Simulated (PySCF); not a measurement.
**ClF (SMILES FCl) at SVWN5/cc-pVTZ**

Aim: the energy change on altering one bond length of ClF at SVWN5/cc-pVTZ, from 2 runs. Input form: a Python script.

Program for the calculation: PySCF 2.14.0.

2 further runs of the same task are left out: 2 set aside as unsound or not needed.

**The experiment to reproduce.**

From NIST CCCBDB, for the gas: dipole moment 0.88 D.

The runs below are set against these values where they give the same quantity.

### 1 The system as given

The species is ClF (2 atoms), meant as a singlet with charge 0. SMILES: `FCl`. Geometry: relaxed at PBE0-D4/def2-TZVP.

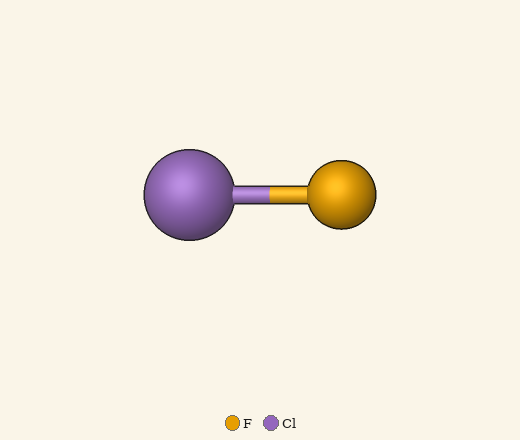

The structure, seen from a chosen angle (fluorine amber, chlorine purple).

### 2 The energy at SVWN5/cc-pVTZ

job.py

```python
from pyscf import gto, dft

system = gto.M(
    atom='F -0.000000 -0.000000 0.031290; Cl 0.000000 0.000000 1.650960',
    max_memory=1860,
    verbose=4,
    basis='cc-pvtz',
)

ks = dft.RKS(system)
ks.xc = 'svwn'
ks.grids.level = 5
ks.conv_tol = 1e-10
ks.kernel()
if not ks.converged:
    ks = ks.newton().run(ks.mo_coeff, ks.mo_occ)

energy = ks.e_tot
print('E(%s) = %.9f' % ('SVWN5', energy))
```

Started as:

```console
$ OMP_NUM_THREADS=1 python job.py
```

The log of the run:

```text
PySCF version 2.14.0

[INPUT] num. atoms = 2
[INPUT] num. electrons = 26
[INPUT] charge = 0
[INPUT] spin (= nelec alpha-beta = 2S) = 0
[INPUT] symmetry False subgroup None
[INPUT] Mole.unit = angstrom
[INPUT] Symbol           X                Y                Z      unit          X                Y                Z       unit  Magmom
[INPUT]  1 F      0.000000000000   0.000000000000   0.031290000000 AA    0.000000000000   0.000000000000   0.059129530438 Bohr   0.0
[INPUT]  2 Cl     0.000000000000   0.000000000000   1.650960000000 AA    0.000000000000   0.000000000000   3.119862242612 Bohr   0.0

nuclear repulsion = 49.9880304449425
number of shells = 18
number of NR pGTOs = 101
number of NR cGTOs = 64
basis = cc-pvtz
ecp = {}

******** <class 'pyscf.dft.rks.RKS'> ********
method = RKS
initial guess = minao
damping factor = 0
level_shift factor = 0
DIIS = <class 'pyscf.scf.diis.CDIIS'>
diis_start_cycle = 1
diis_space = 8
diis_damp = 0
SCF conv_tol = 1e-10
SCF conv_tol_grad = None
SCF max_cycles = 50
direct_scf = True
direct_scf_tol = 1e-13
XC library pyscf.dft.libxc version 7.0.0
    S. Lehtola, C. Steigemann, M. J.T. Oliveira, and M. A.L. Marques.,  SoftwareX 7, 1–5 (2018)
XC functionals = svwn
    P. A. M. Dirac.,  Math. Proc. Cambridge Philos. Soc. 26, 376 (1930)
    F. Bloch.,  Z. Phys. 57, 545 (1929)
    S. H. Vosko, L. Wilk, and M. Nusair.,  Can. J. Phys. 58, 1200 (1980)
radial grids:
    Treutler-Ahlrichs [JCP 102, 346 (1995); DOI:10.1063/1.469408] (M4) radial grids

becke partition: Becke, JCP 88, 2547 (1988); DOI:10.1063/1.454033
pruning grids: <function nwchem_prune>
grids dens level: 5
symmetrized grids: False
atomic radii adjust function: <function treutler_atomic_radii_adjust>
small_rho_cutoff = 0
Set gradient conv threshold to 1e-05
Initial guess from minao.
tot grids = 86928
init E= -558.071207569133
  HOMO = -0.307150269830934  LUMO = -0.156978685017606  gap/eV = 4.08638
cycle= 1 E= -557.887539324843  delta_E= 0.184  |g|= 0.358  |ddm|= 1.23
  HOMO = -0.261903606530817  LUMO = -0.144682209628552  gap/eV = 3.18976
cycle= 2 E= -557.794809862303  delta_E= 0.0927  |g|= 0.823  |ddm|= 0.464
  HOMO = -0.284439192025284  LUMO = -0.163157120111711  gap/eV = 3.30025
cycle= 3 E= -557.905012467859  delta_E= -0.11  |g|= 0.098  |ddm|= 0.373
  HOMO = -0.286622548942681  LUMO = -0.160671931568469  gap/eV = 3.42729
cycle= 4 E= -557.906733404116  delta_E= -0.00172  |g|= 0.0269  |ddm|= 0.06
  HOMO = -0.287845510572635  LUMO = -0.161737635950706  gap/eV = 3.43157
cycle= 5 E= -557.906902847256  delta_E= -0.000169  |g|= 0.00415  |ddm|= 0.0159
  HOMO = -0.287286022834622  LUMO = -0.161306059070469  gap/eV = 3.42809
cycle= 6 E= -557.906906525917  delta_E= -3.68e-06  |g|= 0.000871  |ddm|= 0.00291
  HOMO = -0.287397701903077  LUMO = -0.161441924360076  gap/eV = 3.42743
cycle= 7 E= -557.906906624847  delta_E= -9.89e-08  |g|= 0.000248  |ddm|= 0.000494
  HOMO = -0.287368351838357  LUMO = -0.161414363085635  gap/eV = 3.42738
cycle= 8 E= -557.906906639967  delta_E= -1.51e-08  |g|= 5.01e-06  |ddm|= 0.000181
  HOMO = -0.287369403886405  LUMO = -0.16141540202671  gap/eV = 3.42738
cycle= 9 E= -557.906906639973  delta_E= -6.25e-12  |g|= 5.83e-07  |ddm|= 4.62e-06
  HOMO = -0.287369228930718  LUMO = -0.161415225930282  gap/eV = 3.42738
Extra cycle  E= -557.906906639974  delta_E= -3.41e-13  |g|= 1.31e-06  |ddm|= 1.17e-06
converged SCF energy = -557.906906639974
E(SVWN5) = -557.906906640
```

It took 2.3 s on 1 thread of Arm Neoverse V2, shared host; peak memory 0.2 GiB.

### 3 The distorted shape at the same level

input.py

```python
from pyscf import gto, dft

mol = gto.M(
    atom='''
F      0.000000     0.000000    -0.859145
Cl     0.000000     0.000000     3.119862
''',
    unit='bohr',
    verbose=3,
    max_memory=1860,
    basis='cc-pvtz',
)

calc0 = dft.RKS(mol, xc='svwn')
calc0.conv_tol = 1e-10
calc0.grids.level = 5
calc0.kernel()
if not calc0.converged:
    calc0 = calc0.newton().run(calc0.mo_coeff, calc0.mo_occ)

energy = calc0.e_tot
print('Final energy', energy)
```

Started as:

```console
$ OMP_NUM_THREADS=1 python input.py
```

The log of the run:

```text
converged SCF energy = -557.8501782061
Final energy -557.8501782060997
```

Run time: 2.7 s. Hardware: 1 thread of Arm Neoverse V2, shared host; peak memory 0.2 GiB.

### 4 Summary of results

Level: SVWN5/cc-pVTZ.

| quantity | value |
| --- | --- |
| first shape: total energy | -557.90691 Eh |
| first shape: dipole moment | 0.83 D |
| first shape: HOMO energy | -7.82 eV |
| first shape: LUMO energy | -4.39 eV |
| first shape: HOMO–LUMO gap | 3.43 eV |
| distorted shape: total energy | -557.85018 Eh |
| distorted shape: dipole moment | 1.68 D |
| distorted shape: HOMO energy | -8.83 eV |
| distorted shape: LUMO energy | -8.05 eV |
| distorted shape: HOMO–LUMO gap | 0.78 eV |
| energy change with the F1–Cl2 bond stretched from 1.620 to 2.106 Å | 1.544 eV |

What this shows: With the F1–Cl2 bond stretched from 1.620 to 2.106 Å the energy rises by 1.54 eV (36 kcal/mol). The first shape isn't relaxed at this level, so the change isn't measured from a minimum. The measured dipole moment is 0.88 D (NIST CCCBDB); the computed value is 0.05 D (5 %) too low.
